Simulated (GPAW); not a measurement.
# Dielectric function and optical constants of BaZrO3, part 2 of 2

Aim: the dielectric function of BaZrO3, and the optical constants that follow from it.

GPAW 26.7.0; DFT, PBE, plane-wave PAW (GPAW data sets), scalar-relativistic, RPA, optical limit.

So far. Step 2 (Ground state): There is a gap, 3.31 eV on this mesh (points off the mesh can give less), so no carriers' term is needed.

## Step 4: Dielectric function, RPA

Transitions between filled and empty bands, summed over the zone, give the optical response, so mesh, band count and broadening shape it.

The induced potential is part of this response.

This step: DFT, PBE, plane-wave PAW (GPAW data sets), scalar-relativistic, RPA, optical limit (GPAW 26.7.0).

Input file df.py:

```python
from gpaw.response.df import DielectricFunction

df = DielectricFunction('full.gpw', frequencies={'type': 'nonlinear', 'domega0': 0.03, 'omega2': 8},
                        ecut=50,
                        eta=0.15,
                        nbands=74,
                        txt='df.txt')
for direction in ['x']:
    df.get_dielectric_function(xc='RPA', direction=direction, filename=f'df_{direction}.csv')
```

Command:

```
> OMP_NUM_THREADS=1 python df.py
```

Numbers of over 12 decimals in the logs are rounded to 6 here.

What it wrote:

```text
Using integrator: PointIntegrator
NonLinearFrequencyDescriptor(from 0.000 to 88.070 eV, 529 points)
Nonperiodic BCs:  [False False False]
Using integrator: PointIntegrator
NonLinearFrequencyDescriptor(from 0.000 to 88.070 eV, 529 points)
Nonperiodic BCs:  [False False False]

Calculating chi0 body with:
    Ground state adapter containing:
    Number of spins: 1
    Number of kpoints: 343
    Number of irreducible kpoints: 20
    Number of completely occupied states: 20
    Number of partially occupied states: 20

    Linear response parametrization:
    q_c: [0.0, 0.0, 0.0]
    Number of frequency points: 529
    Planewave cutoff: 50.0
    Number of bands: 74
    Number of planewaves: 57
    Broadening (eta): 0.15

Integrating chi0 body.

Symmetries of q_c:
    Direct symmetries (Uq -> q): 48
    Indirect symmetries (TUq -> q): 0
In total 48 allowed symmetries.

20 groups of equivalent kpoints. 94.169096% reduction.

Integral kind: spectral function

Calculating chi0 optical extensions with:
    Ground state adapter containing:
    Number of spins: 1
    Number of kpoints: 343
    Number of irreducible kpoints: 20
    Number of completely occupied states: 20
    Number of partially occupied states: 20

    Linear response parametrization:
    Number of frequency points: 529
    Planewave cutoff: 50.0
    Number of bands: 74
    Number of planewaves: 57
    Broadening (eta): 0.15
Integrating chi0 head and wings.

Symmetries of q_c:
    Direct symmetries (Uq -> q): 48
    Indirect symmetries (TUq -> q): 0
In total 48 allowed symmetries.

20 groups of equivalent kpoints. 94.169096% reduction.

Integral kind: spectral function wings
```

The job ended after 17 s (1 thread of Arm Neoverse V1, shared host; peak memory 0.37 GiB).

Read-outs, printed or worked out from the files:

* electronic dielectric constant ε∞, mean over x, y and z (by symmetry where fewer were run): 4.608
* main peak of Im epsilon, first axis: 6.222 eV

The Im ε, E ∥ x has structure finer than the step of the table below, so its rows give means over 1 eV, whole bins alone (the curve runs from 0 to 14.0 eV). Peaks (eV: height): 6.2: 7.36, 7.8: 6.18, 9.3: 5.87.

Values under the direct gap are tails of Lorentzian lines. Im ε, E ∥ x against photon energy; means over each step:

| photon energy (eV) | Im ε, E ∥ x |
| --- | --- |
| 1 | 0.0217 |
| 2 | 0.0540 |
| 3 | 0.165 |
| 4 | 0.880 |
| 5 | 3.00 |
| 6 | 6.00 |
| 7 | 4.25 |
| 8 | 5.10 |
| 9 | 4.72 |
| 10 | 4.68 |
| 11 | 2.40 |
| 12 | 1.09 |
| 13 | 1.06 |

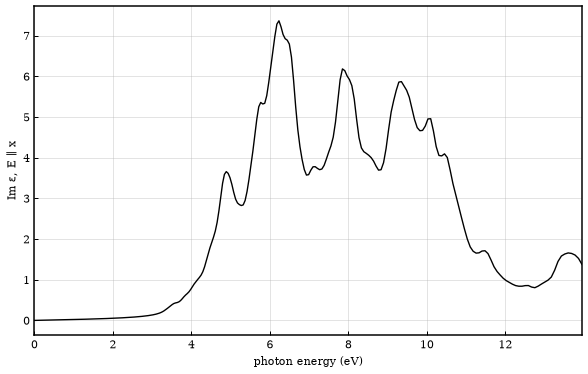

Im ε, E ∥ x, plotted against photon energy.

Re ε, E ∥ x against photon energy:

| photon energy (eV) | Re ε, E ∥ x |
| --- | --- |
| 0 | 4.61 |
| 1 | 4.68 |
| 2 | 4.91 |
| 3 | 5.46 |
| 4 | 6.58 |
| 5 | 6.11 |
| 6 | 6.34 |
| 7 | 2.77 |
| 8 | 1.99 |
| 9 | 2.79 |
| 10 | -0.0693 |
| 11 | -1.50 |
| 12 | -0.308 |
| 13 | 0.861 |

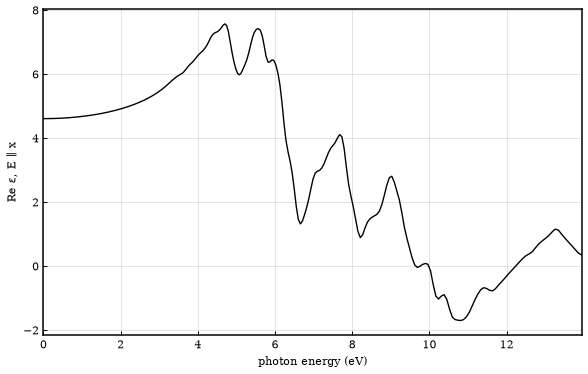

Re ε, E ∥ x, plotted against photon energy.

The loss function −Im 1/ε at q → 0, E ∥ x has structure finer than the step of the table below, so its rows give means over 1 eV, whole bins alone (the curve runs from 0 to 14.0 eV). Peaks (eV: height): 12.3: 1.17.

Values under the direct gap are tails of Lorentzian lines. Table of loss function −Im 1/ε at q → 0, E ∥ x by energy loss; means over each step:

| energy loss (eV) | loss function −Im 1/ε at q → 0, E ∥ x |
| --- | --- |
| 1 | 9.9e-4 |
| 2 | 0.00221 |
| 3 | 0.00524 |
| 4 | 0.0188 |
| 5 | 0.0544 |
| 6 | 0.0859 |
| 7 | 0.168 |
| 8 | 0.162 |
| 9 | 0.181 |
| 10 | 0.211 |
| 11 | 0.350 |
| 12 | 0.870 |
| 13 | 0.643 |

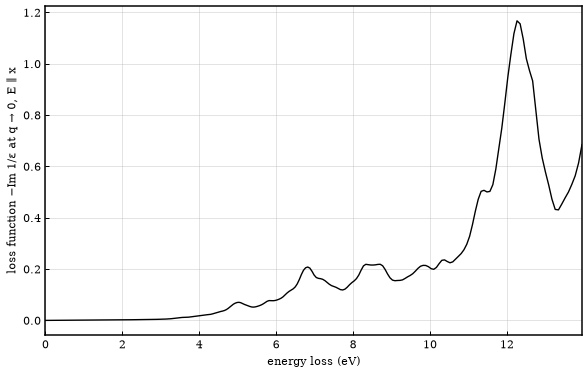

Loss function −Im 1/ε at q → 0, E ∥ x, plotted against energy loss.

The Im ε, E ∥ x has structure finer than the step of the table below, so its rows give means over 1 eV, whole bins alone (the curve runs from 0 to 14.0 eV). Peaks (eV: height): without local fields 4.9: 4.03, 6.2: 7.09, 7.8: 6.36, 9.3: 6.28, 13.5: 1.77; with local fields 6.2: 7.36, 7.8: 6.18, 9.3: 5.87.

Values under the direct gap are tails of Lorentzian lines. The Im ε, E ∥ x by photon energy; means over each step:

| photon energy (eV) | without local fields | with local fields |
| --- | --- | --- |
| 1 | 0.0231 | 0.0217 |
| 2 | 0.0576 | 0.0540 |
| 3 | 0.181 | 0.165 |
| 4 | 1.01 | 0.880 |
| 5 | 3.32 | 3.00 |
| 6 | 5.98 | 6.00 |
| 7 | 3.93 | 4.25 |
| 8 | 5.29 | 5.10 |
| 9 | 5.08 | 4.72 |
| 10 | 4.81 | 4.68 |
| 11 | 2.42 | 2.40 |
| 12 | 1.12 | 1.09 |
| 13 | 1.12 | 1.06 |

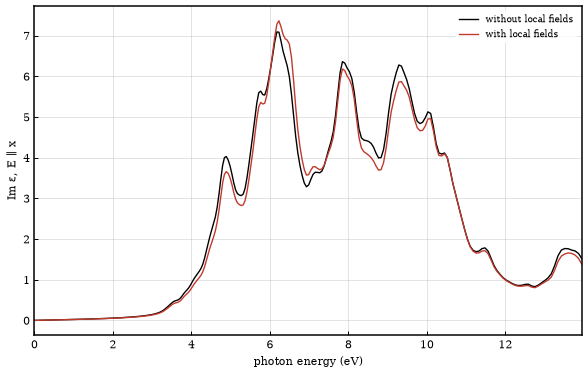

Im ε, E ∥ x against photon energy.

The reflectivity at normal incidence, E ∥ x has structure finer than the step of the table below, so its rows give means over 0.5 eV, whole bins alone (the curve runs from 0 to 14.0 eV). Peaks (eV: height): 6.23: 30.5, 8.09: 28.7, 10.95: 42.2.

Table of reflectivity at normal incidence, E ∥ x by photon energy; means over each step:

| photon energy (eV) | reflectivity at normal incidence, E ∥ x (%) |
| --- | --- |
| 0.5 | 13.3 |
| 1.0 | 13.5 |
| 1.5 | 13.8 |
| 2.0 | 14.3 |
| 2.5 | 15.0 |
| 3.0 | 16.1 |
| 3.5 | 17.6 |
| 4.0 | 19.5 |
| 4.5 | 22.2 |
| 5.0 | 22.3 |
| 5.5 | 24.5 |
| 6.0 | 28.2 |
| 6.5 | 28.9 |
| 7.0 | 19.4 |
| 7.5 | 21.2 |
| 8.0 | 27.8 |
| 8.5 | 22.1 |
| 9.0 | 22.6 |
| 9.5 | 30.4 |
| 10.0 | 31.8 |
| 10.5 | 36.8 |
| 11.0 | 40.2 |
| 11.5 | 31.8 |
| 12.0 | 25.2 |
| 12.5 | 10.4 |
| 13.0 | 5.07 |
| 13.5 | 9.59 |

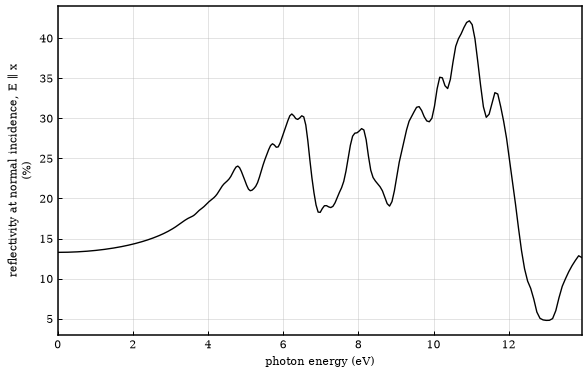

Reflectivity at normal incidence, E ∥ x, plotted against photon energy.

From ε follow the optical constants at some laser and lamp lines:

| wavelength (nm) | n | k | R (%) | 1/α |
| --- | --- | --- | --- | --- |
| 1550 | 2.16 | 0.004 | 13.4 | 32 µm |
| 633 | 2.21 | 0.011 | 14.3 | 4.4 µm |
| 532 | 2.25 | 0.015 | 14.7 | 2.8 µm |
| 450 | 2.30 | 0.022 | 15.5 | 1.6 µm |
| 405 | 2.35 | 0.031 | 16.2 | 1.0 µm |
| 308 | 2.58 | 0.161 | 19.6 | 152 nm |
| 248 | 2.56 | 0.673 | 22.0 | 29 nm |

Below the direct gap, k and the depth come from the tails of the Lorentzian lines, not from transitions.

Rows near the edge hang on the gap, which this functional as a rule makes too small, and phonon-assisted absorption is left out.

## Step 5: Outcome

```
electronic dielectric constant ε∞, mean over x, y and z (by symmetry where fewer were run) (RPA) : 4.61
main peak of Im epsilon, first axis                                                              : 6.22 eV
```

At this level (PBE, RPA) BaZrO3 has ε∞ = 4.61 and n = 2.16 at 1550 nm, and Im ε peaks at 6.2 eV. On the mesh the gap is 3.26 eV and the least direct gap 3.40 eV, so on this mesh the band edges lie at different points. Local fields change the static value along x from 4.85 to 4.61 (-5 %). Distinct maxima of Im ε, read by a parabola through the highest points, lie at 6.22 eV (7.4), 7.87 eV (6.2), 9.32 eV (5.9) and 10.06 eV (5.0). Excitons and phonon-assisted transitions are missing; PBE gaps are as a rule too small, which pulls the onset down and ε∞ up. Spin-orbit coupling is left out although heavy atoms are present. The sum runs over mesh points, so small or evenly spaced maxima can still be ripples of the mesh. In this version of GPAW the matrix elements of the optical limit are incomplete, which can lower ε − 1 by up to a tenth where first-row anions or d states rule, and shift it by more in d metals.

[Machine, clock and banner lines and Python warnings are left out of the logs.]

[Logs are printed without paths, hosts, clocks, repeated set-up lines and the standing remarks that a program may print on its own settings, such as how far it seeks lower states.]

[Hosts, paths, dates, database ids (printed as entryN), source tags and the programs' standing remarks are cut or masked in the printed files.]
